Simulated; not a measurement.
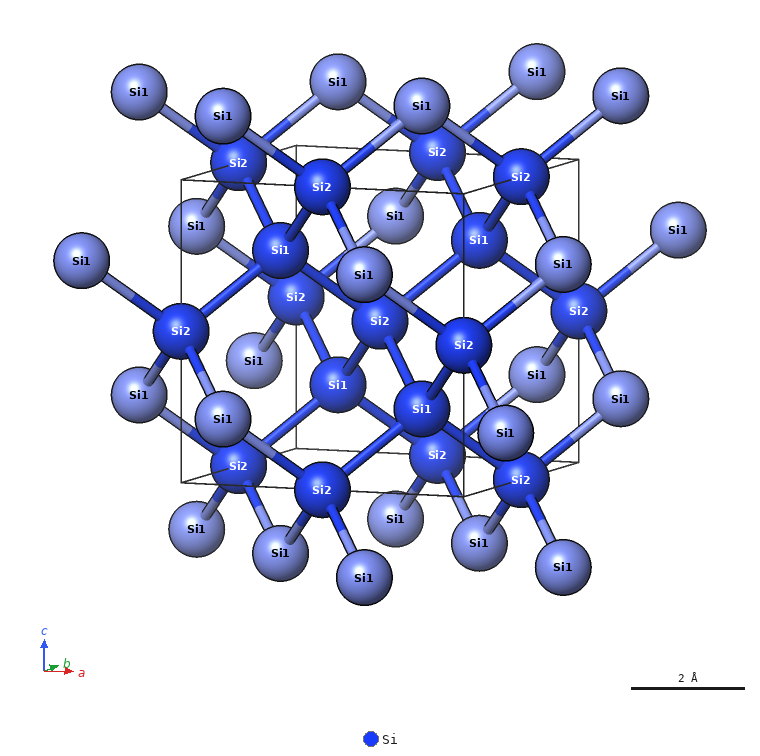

*The structure as given in the input (ball-and-stick view of the cell 4 times as large as that of the calculation, set on its symmetry axes, seen slightly off an axis; neighbours outside the cell are drawn fainter; atoms are numbered from 1 in the order of the input).*

Near neighbours in the crystal (not all of them lie inside the picture): Si has 4 Si at 2.36 Å.

Si: geometry relaxation (part 1 of 2)

System: Si (2 atoms in the cell).
Method: DFT HSE06, scalar-relativistic, plane waves, PAW, no spin polarisation (unnamed code).

The structure derives from a Materials Project entry. Figures and captions count atoms from 1; the log counts them from 0 in places.

The program's output
```
Engine: dft, x86_64-unknown-linux-gnu
Pseudopotentials: kind: paw
Pseudopotential: Si, paw, valence charge 4, recommended cutoff 420 eV (normal), Si.paw
Functional definition: HSE06
  parameter a = 0.25
  parameter omega = 0.11/bohr
  exchange = pbe_x - a*pbe_x_sr(omega) + a*exact_x_sr(omega)
  correlation = pbe_c
Crystal: 2 atoms, lattice volume = 40.330 Å³
Basis set: ecut = 420 eV, 749 PW (Γ), exchange–correlation on 54×54×54 points (8 copies of the dense FFT grid, shifted against one another)
Bands: 8, of which v1, the nominal top of the filled ones, is band 4 counted from 1 (3 counted from 0)
Symmetry: 48 space group operations
Space group: Fd-3m (ITA 227), of the structure as read, at distance tolerance 3.4e-5 Å
k-points: 29 of 512
Non-local potential: Si, projectors of the file, l = 0: 2, l = 1: 2, l = 2: 2
PAW form: soft (Blöchl's): semilocal exchange-correlation on the pseudo side does not see the compensation charge
PAW frozen core: Si, regenerated for the run's functional, and the local potential with it (the file was generated under x = pbe(κ = 0.804, μ = 0.2195149727645171), c = pbe(β = 0.06672455060314922))
PAW one-centre angular grid: Si, 110 points (default); XC on 64 Gauss nodes
Initial density: superposition of atomic densities (neutral atoms: chi_scale 0, normalization atom), corrected by the library's trained network
Initial wavefunctions: pseudopotential atomic-orbital guess
Functional: x = pbe(κ = 0.804, μ = 0.2195149727645171), c = pbe(β = 0.06672455060314922), warm-up for x = pbe(κ = 0.804, μ = 0.2195149727645171) + 0.25 (exact − pbe) at short range (hse, ω = 0.20786987370883472 Å⁻¹), c = pbe(β = 0.06672455060314922); HSE06 as pw.x's `hse` composes it (authors' and Libxc's form: `xc: wpbeh`)
SCF iter   1: F=—  HF=-1271.606922 eV  |F-HF|=—  |Δ(HF+E_count)|=         —  Δρ=1.01e-3  dr2=2.68e-4  ethr=1.77e-3  ⟨swp⟩=7.9  Hψ=1201  notcnv=0
preconditioner: auto → none  [insulator: Δε(μ)=0.618 eV  Ē_g=9.447 eV  σ=0.020 eV  W_gap=1.00  n_scr=8 (ndim 8)  ℏωp=16.5 eV  f_vac=0.000  D(μ)=0.00/eV (n_scr^D=0)]
SCF iter   2: F=—  HF=-1271.607107 eV  |F-HF|=—  |Δ(HF+E_count)|=   1.86e-4  Δρ=4.71e-4  dr2=5.01e-5  ethr=3.35e-6  ⟨swp⟩=4.1  Hψ=672  notcnv=0  defer=9
iter 3 solved again at ethr=5.28e-9 eV; its pass at ethr=6.27e-7 eV (dr2=4.23e-7 eV) is discarded
SCF iter   3: F=-1271.607156 eV  HF=-1271.607155 eV  |F-HF|=7.84e-7  |Δ(HF+E_count)|=   4.74e-5  Δρ=4.76e-5  dr2=3.75e-7  ethr=5.28e-9  ⟨swp⟩=3.7  Hψ=863  notcnv=0  defer=1
eigensolver tolerance schedule: the retry pair's looser diagonalisation over-reported the residual by 0.13 of it (diagonalisation noise at 0.13 of the residual, at the tolerance the schedule requests for it); recorded, not acted on — ethr = c·dr2/N_el stays at c = 1.0e-1
SCF 1 stopped early in 3 iterations: F = -1271.607156 eV  dr2 = 3.75e-7
  greatest PAW one-centre occupation: 0.634 electrons in one spin orbital (limit 2), on the Si atom at site 1 (counted from 0), in its partial waves of l = 0
Initial density: handed on by an earlier stage of this run
Initial wavefunctions: those handed on with the density
Functional: x = pbe(κ = 0.804, μ = 0.2195149727645171) + 0.25 (exact − pbe) at short range (hse, ω = 0.20786987370883472 Å⁻¹), c = pbe(β = 0.06672455060314922); HSE06 as pw.x's `hse` composes it (authors' and Libxc's form: `xc: wpbeh`)
Exchange kernel: α = 0.2500, screened, ω = 0.2079 Å⁻¹, Wigner–Seitz truncation, v(0) = 1046.9292 eV·Å³, q-mesh 8×8×8, nearest image of the exchange supercell L = 30.79 Å, pair-density grid 20×20×20, without the augmentation charges, whose exchange is taken in its separable form by FFT convolution over the k-point mesh (sized by the pseudopotential files, 24×24×24 at the most), smooth part of the exact exchange by density-matrix convolution
Frozen-core exchange: fock
SCF iter   1: F=—  HF=-1272.583067 eV  |F-HF|=—  |Δ(HF+E_count)|=         —  Δρ=3.01e-3  dr2=2.78e-3  ethr=4.68e-8  ⟨swp⟩=9.6  Hψ=1533  notcnv=0
preconditioner: auto → none  [insulator: Δε(μ)=1.134 eV  Ē_g=10.809 eV  σ=0.020 eV  W_gap=1.00  n_scr=8 (ndim 8)  ℏωp=16.5 eV  f_vac=0.000  D(μ)=0.00/eV (n_scr^D=0)]
SCF iter   2: F=—  HF=-1272.581975 eV  |F-HF|=—  |Δ(HF+E_count)|=   1.09e-3  Δρ=1.39e-3  dr2=8.22e-4  ethr=4.68e-8  ⟨swp⟩=4.1  Hψ=592  notcnv=0
SCF iter   3: F=—  HF=-1272.584441 eV  |F-HF|=—  |Δ(HF+E_count)|=   2.47e-3  Δρ=4.73e-4  dr2=7.43e-5  ethr=4.68e-8  ⟨swp⟩=5.0  Hψ=703  notcnv=0
SCF iter   4: F=—  HF=-1272.584420 eV  |F-HF|=—  |Δ(HF+E_count)|=   2.16e-5  Δρ=4.42e-5  dr2=6.72e-6  ethr=4.68e-8  ⟨swp⟩=4.0  Hψ=527  notcnv=0
SCF iter   5: F=-1272.584467 eV  HF=-1272.584468 eV  |F-HF|=1.03e-6  |Δ(HF+E_count)|=   4.79e-5  Δρ=7.65e-5  dr2=2.24e-6  ethr=4.63e-9  ⟨swp⟩=4.8  Hψ=608  notcnv=0
SCF 2 stopped early in 5 iterations: F = -1272.584467 eV  dr2 = 2.24e-6
  greatest PAW one-centre occupation: 0.638 electrons in one spin orbital (limit 2), on the Si atom at site 1 (counted from 0), in its partial waves of l = 0
hybrid outer 1: dexx = +3.152e-3 eV, tail = 5.94e-6 eV
Exchange kernel: α = 0.2500, screened, ω = 0.2079 Å⁻¹, Wigner–Seitz truncation, v(0) = 1046.9292 eV·Å³, q-mesh 8×8×8, nearest image of the exchange supercell L = 30.79 Å, pair-density grid 20×20×20, without the augmentation charges, whose exchange is taken in its separable form by FFT convolution over the k-point mesh (sized by the pseudopotential files, 24×24×24 at the most), smooth part of the exact exchange by density-matrix convolution
Frozen-core exchange: fock
SCF iter   1: F=—  HF=-1272.584456 eV  |F-HF|=—  |Δ(HF+E_count)|=         —  Δρ=1.57e-5  dr2=7.36e-8  ethr=3.71e-7  ⟨swp⟩=4.7  Hψ=635  notcnv=0
preconditioner: auto → none  [insulator: Δε(μ)=1.184 eV  Ē_g=10.821 eV  σ=0.020 eV  W_gap=1.00  n_scr=8 (ndim 8)  ℏωp=16.5 eV  f_vac=0.000  D(μ)=0.00/eV (n_scr^D=0)]
SCF iter   2: F=—  HF=-1272.584456 eV  |F-HF|=—  |Δ(HF+E_count)|=   5.42e-9  Δρ=6.86e-6  dr2=7.11e-9  ethr=8.95e-10  ⟨swp⟩=3.6  Hψ=446  notcnv=0
SCF iter   3: F=—  HF=-1272.584456 eV  |F-HF|=—  |Δ(HF+E_count)|=   1.58e-9  Δρ=1.15e-6  dr2=3.31e-9  ethr=6.42e-11  ⟨swp⟩=2.3  Hψ=358  notcnv=0
SCF iter   4: F=—  HF=-1272.584456 eV  |F-HF|=—  |Δ(HF+E_count)|=   1.55e-8  Δρ=1.26e-6  dr2=9.89e-10  ethr=7.97e-12  ⟨swp⟩=4.0  Hψ=530  notcnv=0  defer=1
SCF iter   5: F=—  HF=-1272.584456 eV  |F-HF|=—  |Δ(HF+E_count)|=  3.90e-10  Δρ=1.63e-7  dr2=2.57e-11  ethr=7.97e-12  ⟨swp⟩=2.3  Hψ=360  notcnv=0
SCF iter   6: F=-1272.584456 eV  HF=-1272.584456 eV  |F-HF|=2.50e-12  |Δ(HF+E_count)|=  1.11e-10  Δρ=7.68e-8  dr2=3.64e-12  ethr=1.00e-12  ⟨swp⟩=2.7  Hψ=373  notcnv=0
SCF 3 converged in 6 iterations: F = -1272.584456 eV  dr2 = 3.64e-12
  Residual-converged pass: ⟨swp⟩=4.8  Hψ=617  notcnv=0  max |occ|·‖R‖ = 9.8e-9 eV (tolerance 1.0e-8 eV)  dr2=3.15e-12  dr2_onsite=1.03e-13  max |Δocc| = 0.0e0
hybrid outer 2: dexx = +2.649e-8 eV, tail = 3.42e-10 eV, Δε = 1.02e-3 eV (about 1.57e-5 eV left of the loop's levels)
Exchange kernel: α = 0.2500, screened, ω = 0.2079 Å⁻¹, Wigner–Seitz truncation, v(0) = 1046.9292 eV·Å³, q-mesh 8×8×8, nearest image of the exchange supercell L = 30.79 Å, pair-density grid 20×20×20, without the augmentation charges, whose exchange is taken in its separable form by FFT convolution over the k-point mesh (sized by the pseudopotential files, 24×24×24 at the most), smooth part of the exact exchange by density-matrix convolution
Frozen-core exchange: fock
SCF iter   1: F=—  HF=-1272.584456 eV  |F-HF|=—  |Δ(HF+E_count)|=         —  Δρ=2.45e-7  dr2=5.83e-12  ethr=2.14e-11  ⟨swp⟩=7.8  Hψ=959  notcnv=0
preconditioner: auto → none  [insulator: Δε(μ)=1.184 eV  Ē_g=10.820 eV  σ=0.020 eV  W_gap=1.00  n_scr=8 (ndim 8)  ℏωp=16.5 eV  f_vac=0.000  D(μ)=0.00/eV (n_scr^D=0)]
SCF iter   2: F=-1272.584456 eV  HF=-1272.584456 eV  |F-HF|=2.27e-13  |Δ(HF+E_count)|=  2.50e-12  Δρ=2.46e-8  dr2=3.74e-13  ethr=1.00e-12  ⟨swp⟩=2.0  Hψ=348  notcnv=0
SCF 4 converged in 2 iterations: F = -1272.584456 eV  dr2 = 3.74e-13
  Residual-converged pass: ⟨swp⟩=4.0  Hψ=569  notcnv=0  max |occ|·‖R‖ = 9.4e-9 eV (tolerance 1.0e-8 eV)  dr2=3.48e-13  dr2_onsite=4.02e-14  max |Δocc| = 0.0e0
hybrid outer 3: dexx = +5.208e-12 eV, tail = 9.65e-13 eV, Δε = 5.19e-6 eV (about 2.61e-7 eV left of the loop's levels), ΔF = 3.24e-17 eV/Å (tail 8.53e-18)
relax step   1: F+E_penalty+E_count = -1272.58445616 eV  Δ(F+E_penalty+E_count) = +0.000e0 eV  max|allowed force component| = 1.850e-17 eV/Å  Δτ_max = 0.0000 Å  P = -0.220 GPa  Ω = 40.330 Å³  (16 SCF iters, accepted)
Crystal: 2 atoms, lattice volume = 40.256 Å³
Exchange kernel: α = 0.2500, screened, ω = 0.2079 Å⁻¹, Wigner–Seitz truncation, v(0) = 1046.9292 eV·Å³, q-mesh 8×8×8, nearest image of the exchange supercell L = 30.78 Å, pair-density grid 20×20×20, without the augmentation charges, whose exchange is taken in its separable form by FFT convolution over the k-point mesh (sized by the pseudopotential files, 24×24×24 at the most), smooth part of the exact exchange by density-matrix convolution
Frozen-core exchange: fock
iter 1 solved again at ethr=3.62e-7 eV; its pass at ethr=1.00e-1 eV (dr2=2.90e-5 eV) is discarded
SCF iter   1: F=—  HF=-1272.584525 eV  |F-HF|=—  |Δ(HF+E_count)|=         —  Δρ=1.27e-4  dr2=1.12e-5  ethr=3.62e-7  ⟨swp⟩=4.7  Hψ=1111  notcnv=0
preconditioner: auto → none  [insulator: Δε(μ)=1.183 eV  Ē_g=10.830 eV  σ=0.020 eV  W_gap=1.00  n_scr=8 (ndim 8)  ℏωp=16.6 eV  f_vac=0.000  D(μ)=0.00/eV (n_scr^D=0)]
SCF iter   2: F=—  HF=-1272.584521 eV  |F-HF|=—  |Δ(HF+E_count)|=   3.93e-6  Δρ=4.54e-5  dr2=1.88e-6  ethr=1.27e-7  ⟨swp⟩=2.0  Hψ=348  notcnv=0
SCF iter   3: F=—  HF=-1272.584527 eV  |F-HF|=—  |Δ(HF+E_count)|=   6.15e-6  Δρ=2.41e-5  dr2=3.56e-7  ethr=1.49e-8  ⟨swp⟩=4.0  Hψ=510  notcnv=0
iter 4 solved again at ethr=1.13e-10 eV; its pass at ethr=4.06e-9 eV (dr2=9.02e-9 eV) is discarded
SCF iter   4: F=—  HF=-1272.584527 eV  |F-HF|=—  |Δ(HF+E_count)|=   1.51e-7  Δρ=5.90e-6  dr2=3.10e-8  ethr=1.13e-10  ⟨swp⟩=4.0  Hψ=818  notcnv=0
SCF iter   5: F=—  HF=-1272.584527 eV  |F-HF|=—  |Δ(HF+E_count)|=   1.47e-7  Δρ=4.31e-6  dr2=1.20e-8  ethr=1.13e-10  ⟨swp⟩=4.0  Hψ=507  notcnv=0  defer=1
SCF iter   6: F=-1272.584527 eV  HF=-1272.584527 eV  |F-HF|=7.28e-12  |Δ(HF+E_count)|=   5.19e-9  Δρ=2.52e-7  dr2=9.20e-10  ethr=1.13e-10  ⟨swp⟩=3.0  Hψ=401  notcnv=0
SCF 5 stopped early in 6 iterations: F = -1272.584527 eV  dr2 = 9.20e-10
hybrid outer 1: dexx = +7.197e-6 eV, tail = 3.71e-9 eV
Exchange kernel: α = 0.2500, screened, ω = 0.2079 Å⁻¹, Wigner–Seitz truncation, v(0) = 1046.9292 eV·Å³, q-mesh 8×8×8, nearest image of the exchange supercell L = 30.78 Å, pair-density grid 20×20×20, without the augmentation charges, whose exchange is taken in its separable form by FFT convolution over the k-point mesh (sized by the pseudopotential files, 24×24×24 at the most), smooth part of the exact exchange by density-matrix convolution
Frozen-core exchange: fock
SCF iter   1: F=—  HF=-1272.584527 eV  |F-HF|=—  |Δ(HF+E_count)|=         —  Δρ=7.09e-7  dr2=2.35e-10  ethr=2.32e-10  ⟨swp⟩=7.2  Hψ=920  notcnv=0
preconditioner: auto → none  [insulator: Δε(μ)=1.181 eV  Ē_g=10.829 eV  σ=0.020 eV  W_gap=1.00  n_scr=8 (ndim 8)  ℏωp=16.6 eV  f_vac=0.000  D(μ)=0.00/eV (n_scr^D=0)]
SCF iter   2: F=-1272.584527 eV  HF=-1272.584527 eV  |F-HF|=2.73e-12  |Δ(HF+E_count)|=  3.98e-11  Δρ=2.07e-7  dr2=1.10e-11  ethr=2.18e-12  ⟨swp⟩=3.0  Hψ=462  notcnv=0
SCF 6 converged in 2 iterations: F = -1272.584527 eV  dr2 = 1.10e-11
  Residual-converged pass: ⟨swp⟩=4.1  Hψ=581  notcnv=0  max |occ|·‖R‖ = 9.2e-9 eV (tolerance 1.0e-8 eV)  dr2=1.11e-11  dr2_onsite=2.02e-13  max |Δocc| = 0.0e0
hybrid outer 2: dexx = +5.974e-11 eV, tail = 2.30e-11 eV, Δε = 1.83e-5 eV (about 1.58e-6 eV left of the loop's levels)
relax step   2: F+E_penalty+E_count = -1272.58452694 eV  Δ(F+E_penalty+E_count) = -7.079e-5 eV  max|allowed force component| = 4.510e-17 eV/Å  Δτ_max = 0.0000 Å  P = -0.042 GPa  Ω = 40.256 Å³  energy of the carried Pulay correction = +1.068e-5 eV  (8 SCF iters, accepted)
Exchange kernel: α = 0.2500, screened, ω = 0.2079 Å⁻¹, Wigner–Seitz truncation, v(0) = 1046.9292 eV·Å³, q-mesh 8×8×8, nearest image of the exchange supercell L = 30.78 Å, pair-density grid 20×20×20, without the augmentation charges, whose exchange is taken in its separable form by FFT convolution over the k-point mesh (sized by the pseudopotential files, 24×24×24 at the most), smooth part of the exact exchange by density-matrix convolution
Frozen-core exchange: fock
iter 1 solved again at ethr=1.23e-12 eV; its pass at ethr=1.00e-1 eV (dr2=9.80e-11 eV) is discarded
```

Cost: the HSE06 cell relaxation behind this (2 atoms in its input) took 45 s on 8 threads of AMD EPYC (Zen 3), with a peak memory of 1.4 GiB. Launch command: `dft run input.yaml --threads 8 --pin off --max-ram 20480MiB --backend cpu --events-out ev --progress --plain --runs-dir out`. The host was shared, so the time is rough. The unnamed code was a development build.
